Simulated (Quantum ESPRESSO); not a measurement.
# X-ray absorption near the O K edge of IrO₂ in polarised light

IrO₂, tetragonal, space group P4₂/mnm (No. 136), a = 4.505 Å and c = 3.159 Å. The nearest neighbours of the O atom in question are three Ir at 1.96 to 2.00 Å. Quantum ESPRESSO's XSpectra gave the spectrum, with PBE and dipole transitions into the empty bands. One of the 24 atoms of the repeated cell carries a core hole, and the excited electron sits in the lowest empty state. Each line is drawn as a Lorentzian of 0.4 eV half width that widens to 1.75 eV at 25 eV.

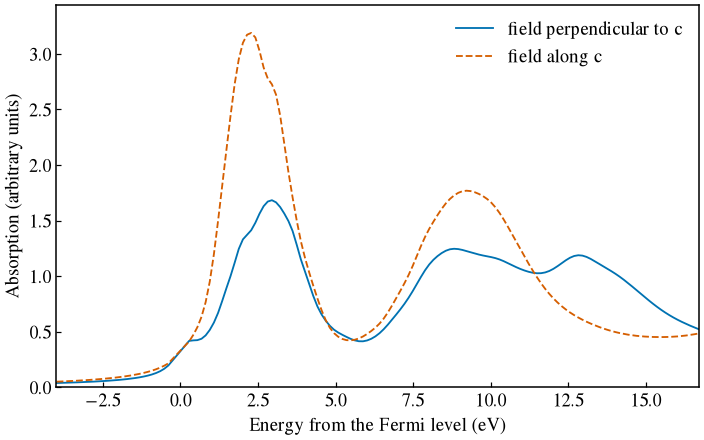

The highest maximum belongs to the field along c, at 2.3 eV; the curve for the field perpendicular to c peaks at 2.9 eV with 53 % of that height. Over the first 5 eV the field along c meets 1.7 times the absorption of the field perpendicular to c. At a K edge the field picks out the empty p states that point along it, so the difference shows how these are oriented. The curves are means over the equivalent atoms of the cell. The cell is small for a core hole: its images are 6.4 Å away. Part of the fall towards the end of the range may be lost weight, since the method's partial waves grow incomplete there.

Unless a measurement is named, the values are calculated.

Wall times of the underlying runs (PBE, IrO2, cutoff 50 Ry), all on 4 MPI ranks of Arm Neoverse V1, shared host:

| program | run | atoms | k-mesh | core hole | wall time |
| --- | --- | --- | --- | --- | --- |
| Quantum ESPRESSO's pw.x | SCF | 6 | 6×6×8 | – | 40 s |
| Quantum ESPRESSO's pw.x | SCF | 24 | 5×5×5 | XCH | 10 min |
| Quantum ESPRESSO's xspectra.x | absorption spectrum | 24 | 5×5×5 | XCH | 12 min |

Each time is that of one step. Some steps read the files of earlier runs, which need not all be listed here.

[This study's Quantum ESPRESSO runs used version 7.5.]
